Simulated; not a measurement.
**CH3BClFO: a spread of methods and bases**

How do the results and run time of CH3BClFO respond when the settings are drawn wide?

Computed with an electronic-structure code, Gaussian basis. Level: the settings change from run to run.

## Step 1: The geometry

An earlier PBE0-D4 in a triple-zeta def2 set relaxation fixed the geometry.

SMILES `BC(O)(F)Cl`, 8 atoms, charge 0, spin multiplicity 1.

Atoms are counted from 1 here; the program's logs count them from 0.

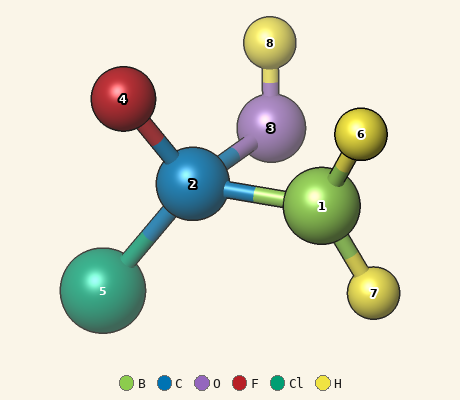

The structure; boron green, carbon blue, oxygen purple, fluorine red, chlorine teal, hydrogen yellow; atoms are numbered from 1 in the order of the file.

## Step 2: RPBE/def2-TZVPD

Options: charge +1, multiplicity 2, coordinates scaled by 0.92, a grid of angular degree 23, D4 dispersion.

in.yaml reads:

```yaml
crystal:
  periodic: [false, false, false]
  atoms:
    - {symbol: B, position_ang: [-0.456989, 0.769057, 0.180949]}
    - {symbol: C, position_ang: [0.603520, -0.115655, -0.155519]}
    - {symbol: O, position_ang: [-0.527255, -0.820889, -0.310244]}
    - {symbol: F, position_ang: [1.291391, -0.654858, 0.721114]}
    - {symbol: Cl, position_ang: [1.424237, -0.084494, -1.531489]}
    - {symbol: H, position_ang: [-0.732796, 0.820845, 1.240971]}
    - {symbol: H, position_ang: [-0.912252, 1.384049, -0.598035]}
    - {symbol: H, position_ang: [-0.605028, -1.350680, 0.401009]}
basis:
  gaussian: {orbitals: def2-TZVPD, final_grid: {core_spheres: 8, valence_spheres: 7, degree: 23}}
total_charge: 1
magnetization: {spin_polarized: true, initial_magnetization: 1}
hamiltonian: {xc: {name: RPBE}, dispersion: d4}
```

The run is started by

```console
$ dft run in.yaml --threads 2 --pin off --events-out ev --progress --plain --max-ram 4352MiB
```

The program printed:

```text
Functional definition: RPBE
  name "RPBE"
  cite "Hammer, Hansen & Nørskov, Phys. Rev. B 59, 7413 (1999) doi:10.1103/PhysRevB.59.7413"
  cite "Perdew, Burke & Ernzerhof, Phys. Rev. Lett. 77, 3865 (1996) doi:10.1103/PhysRevLett.77.3865"
  parameter kappa = 0.804
  parameter beta = 0.06672455060314922
  exchange = rpbe_x(kappa = kappa, mu = beta*pi^2/3)
  correlation = pbe_c(beta = beta)
1153 factors; their error is unknown
mean field evaluation 1: about -19015.9094 eV, gradient 7.1e1 eV
mean field evaluation 2: about -18859.9761 eV, gradient 1.9e2 eV
mean field evaluation 4: about -19032.9596 eV, gradient 3.2e1 eV
mean field evaluation 8: about -19036.7182 eV, gradient 5.4e-1 eV
mean field evaluation 16: about -19036.6991 eV, gradient 6.4e-4 eV
mean field evaluation 32: about -19036.2415 eV, gradient 9.3e0 eV
mean field -19036.69909590 eV, -699.5857882363 hartree, gradient 3.3e-5 eV, S^2 0.751737; 2 other end points of the search recorded, 0 dependent functions left out
reference -19036.69914192 eV, -699.5857899274 hartree; 24, 23 occupied and 203, 204 virtual orbitals, 1153 factors
Total energy: -19037.28844121 eV, -699.6074462771 hartree
```

Run time: 7 s. Hardware: 2 threads of Arm Neoverse V1, shared host; peak memory 0.41 GiB.

⟨S²⟩ 0.752.

## Step 3: B3LYP5/6-31G*

in.yaml reads:

```yaml
crystal:
  periodic: [false, false, false]
  atoms:
    - {symbol: B, position_ang: [-0.496727, 0.835931, 0.196684]}
    - {symbol: C, position_ang: [0.656000, -0.125712, -0.169042]}
    - {symbol: O, position_ang: [-0.573104, -0.892271, -0.337222]}
    - {symbol: F, position_ang: [1.403686, -0.711802, 0.783820]}
    - {symbol: Cl, position_ang: [1.548083, -0.091841, -1.664662]}
    - {symbol: H, position_ang: [-0.796518, 0.892223, 1.348882]}
    - {symbol: H, position_ang: [-0.991579, 1.504401, -0.650038]}
    - {symbol: H, position_ang: [-0.657639, -1.468131, 0.435879]}
basis:
  gaussian: {orbitals: "6-31G*"}
hamiltonian: {xc: {name: B3LYP5}}
```

Same command.

The program printed (excerpt; [...] marks lines left out):

```text
Functional definition: B3LYP5
  name "B3LYP5"
  cite "Stephens, Devlin, Chabalowski & Frisch, J. Phys. Chem. 98, 11623 (1994) doi:10.1021/j100096a001"
  cite "Becke, Phys. Rev. A 38, 3098 (1988) doi:10.1103/PhysRevA.38.3098"
  cite "Lee, Yang & Parr, Phys. Rev. B 37, 785 (1988) doi:10.1103/PhysRevB.37.785"
  cite "Vosko, Wilk & Nusair, Can. J. Phys. 58, 1200 (1980) doi:10.1139/p80-159"
[...]
799 factors; integrals over basis functions are off by at most 8.8e-4 eV
[...]
mean field -19042.44958693 eV, -699.7971148838 hartree, gradient 5.5e-5 eV, S^2 0.000000; 0 other end points of the search recorded, 0 dependent functions left out
reference -19042.44977991 eV, -699.7971219758 hartree; 24, 24 occupied and 61, 61 virtual orbitals, 799 factors
Total energy: -19042.44977991 eV, -699.7971219758 hartree
```

It took 1.5 s on 2 threads of Arm Neoverse V1, shared host.

## Step 4: r2SCAN50/STO-3G

Set apart from the defaults: D4 dispersion.

in.yaml: that of step 3 with these lines changed.

```diff
@@ -12,3 +12,3 @@
 basis:
-  gaussian: {orbitals: "6-31G*"}
-hamiltonian: {xc: {name: B3LYP5}}
+  gaussian: {orbitals: STO-3G}
+hamiltonian: {xc: {name: r2SCAN50}, dispersion: d4}
```

The command is unchanged.

The program printed (excerpt; [...] marks lines left out):

```text
Functional definition: r2SCAN50
  name "r2SCAN50"
  cite "Bursch, Neugebauer, Ehlert & Grimme, J. Chem. Phys. 156, 134105 (2022) doi:10.1063/5.0086040"
  cite "Furness, Kaplan, Ning, Perdew & Sun, J. Phys. Chem. Lett. 11, 8208 (2020) doi:10.1021/acs.jpclett.0c02405"
  cite "Furness, Kaplan, Ning, Perdew & Sun, J. Phys. Chem. Lett. 11, 9248 (2020) doi:10.1021/acs.jpclett.0c03077"
  parent r2scan
[...]
429 factors; integrals over basis functions are off by at most 5.5e-5 eV
[...]
mean field -18820.01652972 eV, -691.6228508018 hartree, gradient 3.0e-5 eV, S^2 0.000000; 0 other end points of the search recorded, 0 dependent functions left out
reference -18820.01653242 eV, -691.6228509010 hartree; 24, 24 occupied and 8, 8 virtual orbitals, 429 factors
Total energy: -18820.06399255 eV, -691.6245950286 hartree
```

It took 1.3 s on 2 threads of Arm Neoverse V1, shared host.

## Step 5: PBE0/cc-pVTZ-DK

This run has D4 dispersion.

in.yaml: that of step 4 with these lines changed.

```diff
@@ -12,3 +12,3 @@
 basis:
-  gaussian: {orbitals: STO-3G}
-hamiltonian: {xc: {name: r2SCAN50}, dispersion: d4}
+  gaussian: {orbitals: cc-pVTZ-DK}
+hamiltonian: {xc: {name: PBE0}, dispersion: d4}
```

The command is unchanged.

The program printed:

```text
Functional definition: PBE0
  name "PBE0"
  cite "Adamo & Barone, J. Chem. Phys. 110, 6158 (1999) doi:10.1063/1.478522"
  cite "Perdew, Burke & Ernzerhof, Phys. Rev. Lett. 77, 3865 (1996) doi:10.1103/PhysRevLett.77.3865"
  parent pbe
  parameter a = 0.25
  parameter kappa = 0.804
  parameter beta = 0.06672455060314922
  exchange = (1 - a)*pbe_x(kappa = kappa, mu = beta*pi^2/3) + a*exact_x
  correlation = pbe_c(beta = beta)
1186 factors; their error is unknown
mean field evaluation 1: about -19079.6825 eV, gradient 4.0e1 eV
mean field evaluation 2: about -19077.7717 eV, gradient 5.4e1 eV
mean field evaluation 4: about -19082.5696 eV, gradient 2.3e0 eV
mean field evaluation 8: about -19082.5770 eV, gradient 4.3e-2 eV
mean field evaluation 16: about -19082.6439 eV, gradient 7.8e-5 eV
mean field -19082.64389511 eV, -701.2742284645 hartree, gradient 7.8e-5 eV, S^2 0.000000; 0 other end points of the search recorded, 0 dependent functions left out
reference -19082.64392150 eV, -701.2742294344 hartree; 24, 24 occupied and 172, 172 virtual orbitals, 1186 factors
Total energy: -19082.77377992 eV, -701.2790016433 hartree
Relativity: scalar
```

Run time: 3.3 s. Hardware: 2 threads of Arm Neoverse V1, shared host; peak memory 0.33 GiB.

## Step 6: PBEsol/aug-pcseg-2

Options: charge +1, multiplicity 2, restricted open-shell orbitals, the search for lower states set to light.

in.yaml: that of step 5 with these lines changed.

```diff
@@ -12,3 +12,7 @@
 basis:
-  gaussian: {orbitals: cc-pVTZ-DK}
-hamiltonian: {xc: {name: PBE0}, dispersion: d4}
+  gaussian: {orbitals: aug-pcseg-2}
+total_charge: 1
+magnetization: {spin_polarized: false, initial_magnetization: 1}
+hamiltonian: {xc: {name: PBEsol}}
+scf: {lower_state_search: light}
+output: {forces: true}
```

Launched as before.

The program printed (excerpt; [...] marks lines left out):

```text
Functional definition: PBEsol
  name "PBEsol"
  cite "Perdew et al., Phys. Rev. Lett. 100, 136406 (2008) doi:10.1103/PhysRevLett.100.136406"
  cite "Perdew, Burke & Ernzerhof, Phys. Rev. Lett. 77, 3865 (1996) doi:10.1103/PhysRevLett.77.3865"
  parent pbesol
[...]
1296 factors; their error is unknown
[...]
mean field -18987.04372533 eV, -697.7609870255 hartree, gradient 8.8e-6 eV, S^2 0.750000; 10 other end points of the search recorded, 0 dependent functions left out
[...]
reference -18987.04378538 eV, -697.7609892323 hartree; 24, 23 occupied and 279, 280 virtual orbitals, 1296 factors
Total energy: -18987.04378538 eV, -697.7609892323 hartree
Atom 0 at    -0.496727     0.835931     0.196684 Å, force    -2.867836     1.283688     0.239867 eV/Å
Atom 1 at     0.656000    -0.125712    -0.169042 Å, force     2.829688    -4.474018    -0.859598 eV/Å
Atom 2 at    -0.573104    -0.892271    -0.337222 Å, force     0.374316     1.916022    -0.539792 eV/Å
Atom 3 at     1.403686    -0.711802     0.783820 Å, force    -0.560895     1.062993    -0.249103 eV/Å
Atom 4 at     1.548083    -0.091841    -1.664662 Å, force    -0.446674     0.850332     0.511309 eV/Å
Atom 5 at    -0.796518     0.892223     1.348882 Å, force     0.517626    -0.088391     0.345378 eV/Å
Atom 6 at    -0.991579     1.504401    -0.650038 Å, force     0.321282     0.077847    -0.363946 eV/Å
Atom 7 at    -0.657639    -1.468131     0.435879 Å, force    -0.167507    -0.628472     0.915885 eV/Å
Dipole moment:    -0.350166    -0.024976     0.162835 e Å
```

Wall time 46 s (2 threads of Arm Neoverse V1, shared host); peak memory 1.2 GiB.

Largest force 5.363 eV/Å.

## Step 7: revPBE/pcseg-2

in.yaml: that of step 6 with these lines changed.

```diff
@@ -12,7 +12,4 @@
 basis:
-  gaussian: {orbitals: aug-pcseg-2}
-total_charge: 1
-magnetization: {spin_polarized: false, initial_magnetization: 1}
-hamiltonian: {xc: {name: PBEsol}}
-scf: {lower_state_search: light}
+  gaussian: {orbitals: pcseg-2}
+hamiltonian: {xc: {name: revPBE}}
 output: {forces: true}
```

Launched as before.

The program printed (excerpt; [...] marks lines left out):

```text
Functional definition: revPBE
  name "revPBE"
  cite "Zhang & Yang, Phys. Rev. Lett. 80, 890 (1998) doi:10.1103/PhysRevLett.80.890"
  cite "Perdew, Burke & Ernzerhof, Phys. Rev. Lett. 77, 3865 (1996) doi:10.1103/PhysRevLett.77.3865"
[...]
1073 factors; their error is unknown
[...]
mean field -19046.69411679 eV, -699.9530984790 hartree, gradient 3.1e-5 eV, S^2 0.000000; 0 other end points of the search recorded, 0 dependent functions left out
[...]
reference -19046.69417109 eV, -699.9531004744 hartree; 24, 24 occupied and 172, 172 virtual orbitals, 1073 factors
Total energy: -19046.69417109 eV, -699.9531004744 hartree
Atom 0 at    -0.496727     0.835931     0.196684 Å, force    -0.173105     0.256507     0.086909 eV/Å
Atom 1 at     0.656000    -0.125712    -0.169042 Å, force     0.107513     0.609682    -0.095314 eV/Å
Atom 2 at    -0.573104    -0.892271    -0.337222 Å, force    -0.796959    -0.380134    -0.538861 eV/Å
Atom 3 at     1.403686    -0.711802     0.783820 Å, force     0.655220    -0.441846     0.803807 eV/Å
Atom 4 at     1.548083    -0.091841    -1.664662 Å, force     0.405424     0.043625    -0.676374 eV/Å
Atom 5 at    -0.796518     0.892223     1.348882 Å, force    -0.052413     0.043249     0.160299 eV/Å
Atom 6 at    -0.991579     1.504401    -0.650038 Å, force    -0.089208     0.114608    -0.095551 eV/Å
Atom 7 at    -0.657639    -1.468131     0.435879 Å, force    -0.056472    -0.245691     0.355084 eV/Å
Dipole moment:    -0.163157    -0.260666     0.203797 e Å
```

Wall time 3.1 s (2 threads of Arm Neoverse V1, shared host).

Largest force 1.127 eV/Å, dipole 1.77 D.

## Step 8: BHLYP/6-31G

Set apart from the defaults: multiplicity 3, density fitting with cc-pVTZ-jkfit, a grid of angular degree 23, D3(BJ) dispersion, the search for lower states set to off.

in.yaml: that of step 7 with these lines changed.

```diff
@@ -12,4 +12,5 @@
 basis:
-  gaussian: {orbitals: pcseg-2}
-hamiltonian: {xc: {name: revPBE}}
-output: {forces: true}
+  gaussian: {orbitals: 6-31G, fitting: {mean_field: cc-pVTZ-jkfit}, final_grid: {core_spheres: 8, valence_spheres: 7, degree: 23}}
+magnetization: {spin_polarized: true, initial_magnetization: 2}
+hamiltonian: {xc: {name: BHLYP}, dispersion: d3bj}
+scf: {lower_state_search: off}
```

Launched as before.

The program printed (excerpt; [...] marks lines left out):

```text
Functional definition: BHLYP
  name "BHLYP"
  cite "Becke, J. Chem. Phys. 98, 1372 (1993) doi:10.1063/1.464304"
  cite "Becke, Phys. Rev. A 38, 3098 (1988) doi:10.1103/PhysRevA.38.3098"
  cite "Lee, Yang & Parr, Phys. Rev. B 37, 785 (1988) doi:10.1103/PhysRevB.37.785"
[...]
527 factors; integrals over basis functions are off by at most 3.9e-3 eV
[...]
mean field -19034.00337289 eV, -699.4867222427 hartree, gradient 5.1e-6 eV, S^2 2.010454; 0 other end points of the search recorded, 0 dependent functions left out
reference -19034.00348807 eV, -699.4867264757 hartree; 25, 23 occupied and 30, 32 virtual orbitals, 527 factors
Total energy: -19034.21148977 eV, -699.4943703970 hartree
Checks for a lower state left out: stability, starts, cluster_reference, orbital_swaps, neighbouring_geometries, increment
```

It took 0.81 s on 2 threads of Arm Neoverse V1, shared host.

⟨S²⟩ 2.010.

## Step 9: CCSD(T)/cc-pVDZ

This run has charge +1, multiplicity 2.

in.yaml: that of step 8 with these lines changed.

```diff
@@ -12,5 +12,6 @@
 basis:
-  gaussian: {orbitals: 6-31G, fitting: {mean_field: cc-pVTZ-jkfit}, final_grid: {core_spheres: 8, valence_spheres: 7, degree: 23}}
-magnetization: {spin_polarized: true, initial_magnetization: 2}
-hamiltonian: {xc: {name: BHLYP}, dispersion: d3bj}
-scf: {lower_state_search: off}
+  gaussian: {orbitals: cc-pVDZ}
+total_charge: 1
+magnetization: {spin_polarized: true, initial_magnetization: 1}
+hamiltonian: {xc: {name: HF}}
+correlation: {method: ccsd_t}
```

Launched as before.

The program printed (excerpt; [...] marks lines left out):

```text
Functional definition: HF
  name "HF"
  cite "Fock, Z. Phys. 61, 126 (1930) doi:10.1007/BF01340294"
  parent pbe
[...]
843 factors; integrals over basis functions are off by at most 1.1e-3 eV
[...]
mean field -18984.62082536 eV, -697.6719470938 hartree, gradient 5.8e-6 eV, S^2 0.784337; 10 other end points of the search recorded, 0 dependent functions left out
determinant -18984.62082536 eV, -697.6719470938 hartree, with singles and doubles -19005.41314463 eV, -698.4360507336 hartree
determinant -18984.61980414 eV, -697.6719095648 hartree, with singles and doubles -19005.35156148 eV, -698.4337875945 hartree
determinant -18984.60196270 eV, -697.6712539039 hartree, with singles and doubles -19005.42251806 eV, -698.4363952008 hartree
determinant -18984.20448760 eV, -697.6566469632 hartree, with singles and doubles -19004.51893424 eV, -698.4031891077 hartree
[...]
determinant -18982.95663744 eV, -697.6107893159 hartree, with singles and doubles -19004.04782963 eV, -698.3858763326 hartree
determinant -18984.62082536 eV, -697.6719470938 hartree, with singles and doubles -19005.42578383 eV, -698.4365152155 hartree
determinant -18984.61980414 eV, -697.6719095648 hartree, with singles and doubles -19005.42616090 eV, -698.4365290727 hartree
determinant -18984.60196270 eV, -697.6712539039 hartree, with singles and doubles -19005.43397701 eV, -698.4368163093 hartree
9 core orbitals not correlated: weight in the atoms' cores, before any rotation towards them, 1.000 or more for the frozen orbitals, at most 0.000 for the correlated occupied ones
reference -18984.60196270 eV, -697.6712539039 hartree; 15, 14 occupied and 65, 66 virtual orbitals, 843 factors
second order -19.84288732 eV of doubles, -0.00000000 eV of singles
cycle   1  -20.83200806 eV  change    6.2e-6 eV  update   5.1e-6
perturbative correction -0.65632793 eV, -0.0241196065 hartree
Total energy: -19006.09029869 eV, -698.4609356862 hartree
```

Wall time 1.8 min (2 threads of Arm Neoverse V1, shared host); peak memory 0.7 GiB.

⟨S²⟩ 0.785, T1 0.025.

## Step 10: r2SCAN/cc-pVTZ

Set apart from the defaults: atoms shaken by 0.15 Å.

in.yaml reads:

```yaml
crystal:
  periodic: [false, false, false]
  atoms:
    - {symbol: B, position_ang: [-0.216375, 0.899543, 0.241774]}
    - {symbol: C, position_ang: [0.786625, 0.043346, -0.223676]}
    - {symbol: O, position_ang: [-0.751272, -0.759472, -0.550634]}
    - {symbol: F, position_ang: [1.620275, -0.708786, 0.647147]}
    - {symbol: Cl, position_ang: [1.471157, 0.021705, -2.017192]}
    - {symbol: H, position_ang: [-0.911990, 0.963860, 1.164062]}
    - {symbol: H, position_ang: [-0.978237, 1.300103, -0.697542]}
    - {symbol: H, position_ang: [-0.640019, -1.255176, 0.398165]}
basis:
  gaussian: {orbitals: cc-pVTZ}
hamiltonian: {xc: {name: r2SCAN}}
```

The command is unchanged.

The program printed:

```text
Functional definition: r2SCAN
  name "r2SCAN"
  cite "Furness, Kaplan, Ning, Perdew & Sun, J. Phys. Chem. Lett. 11, 8208 (2020) doi:10.1021/acs.jpclett.0c02405"
  cite "Furness, Kaplan, Ning, Perdew & Sun, J. Phys. Chem. Lett. 11, 9248 (2020) doi:10.1021/acs.jpclett.0c03077"
  parent r2scan
  parameter k0 = 0.174
  parameter k1 = 0.065
  parameter a1 = 4.9479
  exchange = r2scan_x(k0 = k0, k1 = k1, a1 = a1)
  correlation = r2scan_c
1142 factors; their error is unknown
mean field evaluation 1: about -19039.8249 eV, gradient 4.6e1 eV
mean field evaluation 2: about -19020.7159 eV, gradient 1.0e2 eV
mean field evaluation 4: about -19043.9967 eV, gradient 9.6e0 eV
mean field evaluation 8: about -19044.2223 eV, gradient 1.8e-1 eV
mean field evaluation 16: about -19044.1841 eV, gradient 6.1e-4 eV
mean field -19044.18409970 eV, -699.8608570525 hartree, gradient 5.7e-5 eV, S^2 0.000000; 0 other end points of the search recorded, 0 dependent functions left out
reference -19044.18410961 eV, -699.8608574166 hartree; 24, 24 occupied and 172, 172 virtual orbitals, 1142 factors
Total energy: -19044.18410961 eV, -699.8608574166 hartree
```

Run time: 5.5 s. Hardware: 2 threads of Arm Neoverse V1, shared host.

## Step 11: All runs side by side

| level | charge | multiplicity | geometry | functions | energy (eV) | time |
| --- | --- | --- | --- | --- | --- | --- |
| RPBE/def2-TZVPD | 1 | 2 | scaled | 227 | -19037.288 | 7 s |
| B3LYP5/6-31G* | 0 | 1 | relaxed | 85 | -19042.450 | 1.5 s |
| r2SCAN50/STO-3G | 0 | 1 | relaxed | 32 | -18820.064 | 1.3 s |
| PBE0/cc-pVTZ-DK | 0 | 1 | relaxed | 196 | -19082.774 | 3.3 s |
| PBEsol/aug-pcseg-2 | 1 | 2 | relaxed | 303 | -18987.044 | 46 s |
| revPBE/pcseg-2 | 0 | 1 | relaxed | 196 | -19046.694 | 3.1 s |
| BHLYP/6-31G | 0 | 3 | relaxed | 55 | -19034.211 | 0.81 s |
| CCSD(T)/cc-pVDZ | 1 | 2 | relaxed | 89 | -19006.090 | 1.8 min |
| r2SCAN/cc-pVTZ | 0 | 1 | shaken | 196 | -19044.184 | 5.5 s |

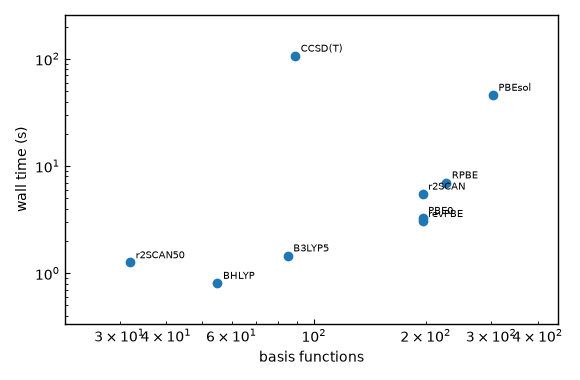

Wall time against the number of basis functions (shared host).

## Step 12: What came out

| quantity | value |
| --- | --- |
| runs | 9 |
| quickest | BHLYP/6-31G, 0.81 s |
| slowest | CCSD(T)/cc-pVDZ, 1.8 min |
| spread of total energies, same state and geometry | 262.7 eV |

What this shows: Run time spans a factor of 132, from BHLYP/6-31G to CCSD(T)/cc-pVDZ. The jobs differ in tasks and options as well as level. Total energies at one charge and spin differ by 263 eV between levels, so only differences within one level mean anything. Some of these runs are scalar-relativistic and others not, which shifts the totals of all-electron atoms past neon by eV; core potentials, where a basis has them, take the core out of the total altogether. At the PBE0-D4/def2-TZVP geometry and in the same state, runs without warnings or point charges leave forces up to 1.13 eV/Å (revPBE/pcseg-2).
